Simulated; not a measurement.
# SrFe2As2: parallel and opposed starts, part 2 of 2

Aim: find out whether SrFe2As2 carries moments, and which collinear order costs least.

Plane-wave spin-polarised DFT; first run at PBE; each input names its own settings.

So far, largest site moment (μB): step 2 (start 1: ferro ++) 0.635; step 3 (antiferromagnetic, start moments [0.0, 2.8, -2.8, 0.0, 0.0] μB …) 1.74.

In doubt: couplings from runs with rigid moments are approximate, which bears on exchange couplings and what follows from them.

## (4) Order 3, typed as antiferro q=(0,0,1/2) +−−+

Level of this step: PBE; plane-wave spin-polarised DFT, collinear, PAW, self-consistent single point; PAW set soft_1.

Wavevectors q are in fractions of the reciprocal vectors of the first cell as typed.

This order needs a doubled cell of 10 atoms.

input.yaml

```yaml
crystal:
  lattice:
    - [-1.96215, 1.96215, 6.1822]
    - [1.96215, -1.96215, 6.1822]
    - [3.9243, 3.9243, -12.3644]
  atoms:
    - { symbol: Sr, position: [0.0, 0.0, 0.0] }
    - { symbol: Sr, position: [0.0, 0.0, 0.5] }
    - { symbol: Fe, position: [0.25, 0.75, 0.25], spin: 2.8 }
    - { symbol: Fe, position: [0.25, 0.75, 0.75], spin: -2.8 }
    - { symbol: Fe, position: [0.75, 0.25, 0.25], spin: -2.8 }
    - { symbol: Fe, position: [0.75, 0.25, 0.75], spin: 2.8 }
    - { symbol: As, position: [0.36, 0.36, 0.0] }
    - { symbol: As, position: [0.36, 0.36, 0.5] }
    - { symbol: As, position: [0.64, 0.64, 0.0] }
    - { symbol: As, position: [0.64, 0.64, 0.5] }
magnetization:
  spin_polarized: true
kpoints:
  mp_grid: { grid: [12, 12, 6] }
hamiltonian:
  xc: pbe
  pseudopotentials: { kind: paw, paw: { folder: soft_1 } }
scf:
  occupations: { method: fermi_dirac, width: 0.05 }
  lower_state_search: "off"
checkpoint:
  write: ground.run
  compress: false
  write_wavefunctions: false
  write_every: 100000
```

On the command line:

```bash
$ dft run input.yaml --threads 4 --pin off --max-ram 8192MiB --backend cpu --events-out ev --progress --plain --runs-dir out
```

Numbers of over 12 decimals in the logs are rounded to 6 here.

Output:

```text
[...]
Crystal: 10 atoms, lattice volume = 190.413 Å³
Basis set: ecut = 420 eV, 3763 PW (Γ), FFT grids on a1+a2+a3, a2, −a1+a2
Bands: 94, of which v1, the nominal top of the filled ones, is band 72 counted from 1 (71 counted from 0)
Symmetry: 8 space group operations
[...]
k-points: 154 of 864
[...]
Starting moments: Σ|m| = 11.2 μB on 4 of 10 sites
[...]
Free energy (F): -44440.573380 eV
[...]
Internal energy: -44440.550378 eV  (E = F + TS)
E sigma→0 (E₀):  -44440.561879 eV
Entropy (-TS):   -0.023002 eV (-2.300 meV/atom)
Fermi energy:    12.202035 eV
[...]
[key lines of the parts left out:]
SCF converged after 23 iterations
Magnetization: 0.0000 μB (72.0000 up, 72.0000 down)
```

Elapsed: 73 s, on 4 threads of Arm Neoverse V2, shared host; peak memory 2.9 GiB; 4.8 min of CPU time.

Site moment by atom:

```
atom  site moment (μB)
 Sr1              0.00
 Sr2              0.00
 Fe3              1.96
 Fe4             -1.96
 Fe5             -1.96
 Fe6              1.96
 As7              0.00
 As8              0.00
 As9              0.00
As10              0.00
```

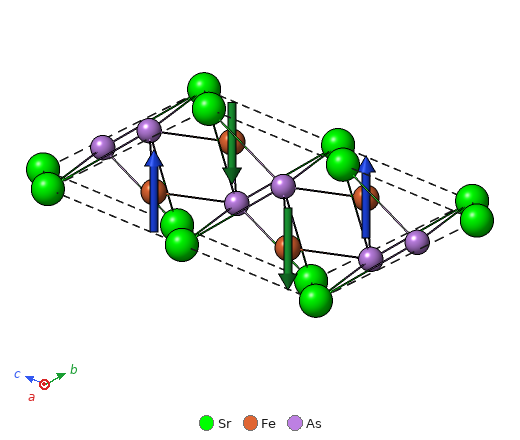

Site moment as arrows, the longest 1.96 μB. Up and down stand for the sign. Arrows give size and sign along the axis of quantisation, drawn up and down the page. The two directions have two colours. Bonds to atoms that aren't drawn are left out. Some periodic images of atoms are drawn too.

The run ends antiferromagnetic, with moments up to 1.96 μB, 57.0 meV an atom below the first run in free energy.

## (5) Run 4 (antiferro q=(1/2,1/2,1/2) +−−+)

The density is converged from the given moments; the state reached depends on that start.

This order needs a doubled cell of 10 atoms.

This run holds the same structure in another cell (a 6.776 → 13.553 Å, b 6.776 → 12.364 Å, c 13.553 → 3.924 Å, α 146.3 → 90.0°, β 146.3 → 73.2°, γ 48.3 → 24.2°).

input.yaml, the sections that differ from step 4:

```yaml
crystal:
  lattice:
    - [-3.9243, 3.9243, 12.3644]
    - [0.0, 0.0, 12.3644]
    - [0.0, 3.9243, 0.0]
  atoms:
    - { symbol: Sr, position: [0.0, 0.0, 0.0] }
    - { symbol: Sr, position: [0.5, 0.0, 0.0] }
    - { symbol: Fe, position: [0.5, 0.75, 0.5], spin: 2.8 }
    - { symbol: Fe, position: [0.0, 0.75, 0.5], spin: -2.8 }
    - { symbol: Fe, position: [0.0, 0.25, 0.5], spin: -2.8 }
    - { symbol: Fe, position: [0.5, 0.25, 0.5], spin: 2.8 }
    - { symbol: As, position: [0.0, 0.36, 0.0] }
    - { symbol: As, position: [0.5, 0.36, 0.0] }
    - { symbol: As, position: [0.0, 0.64, 0.0] }
    - { symbol: As, position: [0.5, 0.64, 0.0] }
kpoints:
  mp_grid: { grid: [6, 12, 12] }
# magnetization, hamiltonian, scf, checkpoint: as in step 4
```

Output:

```text
[...]
Crystal: 10 atoms, lattice volume = 190.413 Å³
Basis set: ecut = 420 eV, 3769 PW (Γ)
Bands: 94, of which v1, the nominal top of the filled ones, is band 72 counted from 1 (71 counted from 0)
Symmetry: 16 space group operations
[...]
k-points: 100 of 864
[...]
Starting moments: Σ|m| = 11.2 μB on 4 of 10 sites
[...]
Free energy (F): -44440.180212 eV
[...]
Internal energy: -44440.098973 eV  (E = F + TS)
E sigma→0 (E₀):  -44440.139593 eV
Entropy (-TS):   -0.081239 eV (-8.124 meV/atom)
Fermi energy:    12.265422 eV
[...]
[key lines of the parts left out:]
SCF converged after 16 iterations
Magnetization: 0.0000 μB (72.0000 up, 72.0000 down)
```

Run time: 43 s. Hardware: 4 threads; peak memory 2.2 GiB.

The run ends antiferromagnetic, with moments up to 1.69 μB, 17.7 meV an atom below the first run in free energy.

## (6) Run 5 (antiferro q=(1/2,1/2,1/2) +−+−)

This order needs a doubled cell of 10 atoms.

input.yaml, as its differences from that of step 5:

```diff
@@ -10,4 +10,4 @@
     - { symbol: Fe, position: [0.0, 0.75, 0.5], spin: -2.8 }
-    - { symbol: Fe, position: [0.0, 0.25, 0.5], spin: -2.8 }
-    - { symbol: Fe, position: [0.5, 0.25, 0.5], spin: 2.8 }
+    - { symbol: Fe, position: [0.0, 0.25, 0.5], spin: 2.8 }
+    - { symbol: Fe, position: [0.5, 0.25, 0.5], spin: -2.8 }
     - { symbol: As, position: [0.0, 0.36, 0.0] }
```

Output:

```text
Engine: dft, aarch64-unknown-linux-gnu
Pseudopotentials: kind: paw
Pseudopotential: Sr, paw, valence charge 10, recommended cutoff 420 eV (normal), soft_1/Sr.paw
Pseudopotential: Fe, paw, valence charge 16, recommended cutoff 420 eV (normal), soft_1/Fe.paw
Pseudopotential: As, paw, valence charge 15, recommended cutoff 420 eV (normal), soft_1/As.paw
Functional definition: PBE
  parameter kappa = 0.804
  parameter beta = 0.066725
  exchange = pbe_x(kappa = kappa, mu = beta*pi^2/3)
  correlation = pbe_c(beta = beta)
[...]
SCF iter  45: F=—  HF=-44440.013820 eV  |F-HF|=—  |Δ(HF+E_count)|=   3.70e-5  Δρ=9.64e-5 (↑9.64e-5 ↓9.64e-5)  dr2=9.39e-6  dr2_m=1.47e-5  M=0.000 μB ∫|m|=3.054 μB  ethr=5.10e-7  ⟨swp⟩=3.9  Hψ=37277  notcnv=0
SCF iter  46: F=—  HF=-44440.013832 eV  |F-HF|=—  |Δ(HF+E_count)|=   1.22e-5  Δρ=1.96e-5 (↑1.96e-5 ↓1.96e-5)  dr2=6.44e-7  dr2_m=4.80e-7  M=0.000 μB ∫|m|=3.036 μB  ethr=6.52e-9  ⟨swp⟩=3.3  Hψ=31630  notcnv=0
SCF iter  47: F=—  HF=-44440.013832 eV  |F-HF|=—  |Δ(HF+E_count)|=   2.45e-8  Δρ=9.66e-6 (↑9.66e-6 ↓9.66e-6)  dr2=2.88e-8  dr2_m=1.59e-7  M=0.000 μB ∫|m|=3.035 μB  ethr=6.94e-11  ⟨swp⟩=2.6  Hψ=29382  notcnv=0
```

Wall time 7.4 min (4 threads); peak memory 5 GiB.

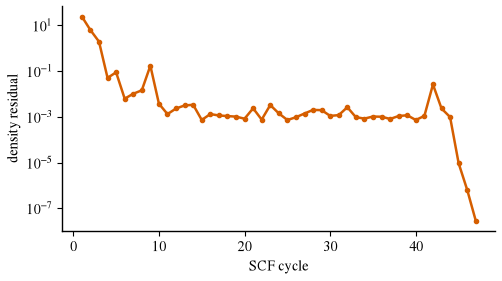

Residual by cycle in this run.

The run was cut off at its time limit.

After 47 cycles the residual stands at 2.9e-8.

## (7) Order 6, typed as antiferro q=(0,0,1/2) +−+−

A self-consistent run from these starting moments shows which magnetic state they lead to.

The cell is doubled to 10 atoms to hold this order.

input.yaml, the sections that differ from step 6:

```yaml
crystal:
  lattice:
    - [-1.96215, 1.96215, 6.1822]
    - [1.96215, -1.96215, 6.1822]
    - [3.9243, 3.9243, -12.3644]
  atoms:
    - { symbol: Sr, position: [0.0, 0.0, 0.0] }
    - { symbol: Sr, position: [0.0, 0.0, 0.5] }
    - { symbol: Fe, position: [0.25, 0.75, 0.25], spin: 2.8 }
    - { symbol: Fe, position: [0.25, 0.75, 0.75], spin: -2.8 }
    - { symbol: Fe, position: [0.75, 0.25, 0.25], spin: 2.8 }
    - { symbol: Fe, position: [0.75, 0.25, 0.75], spin: -2.8 }
    - { symbol: As, position: [0.36, 0.36, 0.0] }
    - { symbol: As, position: [0.36, 0.36, 0.5] }
    - { symbol: As, position: [0.64, 0.64, 0.0] }
    - { symbol: As, position: [0.64, 0.64, 0.5] }
kpoints:
  mp_grid: { grid: [12, 12, 6] }
# magnetization, hamiltonian, scf, checkpoint: as in step 6
```

Output:

```text
[...]
Crystal: 10 atoms, lattice volume = 190.413 Å³
Basis set: ecut = 420 eV, 3763 PW (Γ), FFT grids on a1+a2+a3, a2, −a1+a2
Bands: 94, of which v1, the nominal top of the filled ones, is band 72 counted from 1 (71 counted from 0)
Symmetry: 8 space group operations
[...]
k-points: 154 of 864
[...]
Starting moments: Σ|m| = 11.2 μB on 4 of 10 sites
[...]
Free energy (F): -44440.524589 eV
[...]
Internal energy: -44440.494449 eV  (E = F + TS)
E sigma→0 (E₀):  -44440.509519 eV
Entropy (-TS):   -0.030140 eV (-3.014 meV/atom)
Fermi energy:    12.201664 eV
[...]
[key lines of the parts left out:]
SCF converged after 23 iterations
Magnetization: 0.0000 μB (72.0000 up, 72.0000 down)
```

Wall time 81 s (4 threads); peak memory 2.9 GiB; 5.4 min of CPU time.

The run ends antiferromagnetic, with moments up to 1.94 μB, 52.1 meV an atom below the first run in free energy.

## (8) The states side by side

Lowest of the starts tried; no proof of the ground state. Ranking, by row:

```
                   typed order        final state  order kept  energy over the lowest (meV an atom)  energy (meV a magnetic atom)  largest moment (μB)  net moment (μB a cell)  atoms
    antiferro q=(0,0,1/2) +--+  antiferromagnetic         yes                                     0                             0                1.964                       0     10
    antiferro q=(0,0,1/2) +-+-  antiferromagnetic         yes                                 4.879                          12.2                1.936                       0     10
                  antiferro +-  antiferromagnetic         yes                                 33.39                         83.47                1.744                       0      5
antiferro q=(1/2,1/2,1/2) +--+  antiferromagnetic         yes                                 39.32                         98.29                1.695                       0     10
                      ferro ++      ferromagnetic         yes                                 56.98                         142.5                0.635                   1.219      5
```

## (9) Check by the couplings

Couplings from a run on the lowest state (rigid moments), the nearest shells, then any above a tenth of the largest J:

```
 pair  distance (Å)  mean J (meV)  range within the shell (meV)
Fe–Fe          2.77         -11.1                            31
Fe–Fe          3.92         -10.9                             0
Fe–Fe          5.55         -1.69                           2.3
Fe–Fe          6.18         -1.82                             0
Fe–Fe          6.20          1.15                           2.2
Fe–Fe          6.78        -0.176                          0.88
Fe–Fe          7.32        -0.183                          0.43
Fe–Fe          7.85         0.133                             0
```

With E = −Σ J e·e over ordered pairs, summed pair by pair out to 10.01 Å, the orders cost (meV a magnetic atom):

```csv
typed order,self-consistent,from the couplings
"antiferro q=(0,0,1/2) +--+",0.0,0.0
"antiferro q=(0,0,1/2) +-+-",12.2,145.7
antiferro +-,83.5,119.2
"antiferro q=(1/2,1/2,1/2) +--+",98.3,124.2
ferro ++,142.5,198.3
```

## (10) What came out

| Property | Result |
| --- | --- |
| lowest state found | antiferromagnetic (typed antiferro q=(0,0,1/2) +−−+) |
| largest site moment in that state | 1.96 μB |
| net moment a cell in that state | 0 μB |
| next state | antiferromagnetic, 12.2 meV a magnetic atom higher |

Of the runs that finished, the antiferromagnetic state from the start «antiferro q=(0,0,1/2) +−−+» lies lowest, with moments up to 1.96 μB, 12 meV a magnetic atom below the next, another antiferromagnetic state. The couplings rank the orders otherwise than the self-consistent runs; why was not tested. Not in the ranking, since the run did not finish: «antiferro q=(1/2,1/2,1/2) +−+−».

Caveats: Only free energies at a smearing of 0.05 eV are compared; with states at the Fermi level the differences shift at zero width. Only 5 distinct end states were reached, which is no proof of the ground state: further patterns and wavevectors are not in the ranking. The cell is a database entry; whether it is the phase that this substance takes at low temperature was not checked, so the results belong to this structure alone. The program's own search for lower states was off in the run that this rests on.

[Logs and program files are shortened in this print: banners, set-up blocks, solver, clock and traceback lines can be left out without a mark of their own.]

[Logs are printed without paths, hosts, clocks, repeated set-up lines and the standing remarks that a program may print on its own settings, such as how far it seeks lower states.]

[Hosts, paths, dates, database ids (printed as entryN), source tags and the programs' standing remarks are cut or masked in the printed files.]

[Where a cell is said to come from a database of computed structures, the database is the Materials Project.]
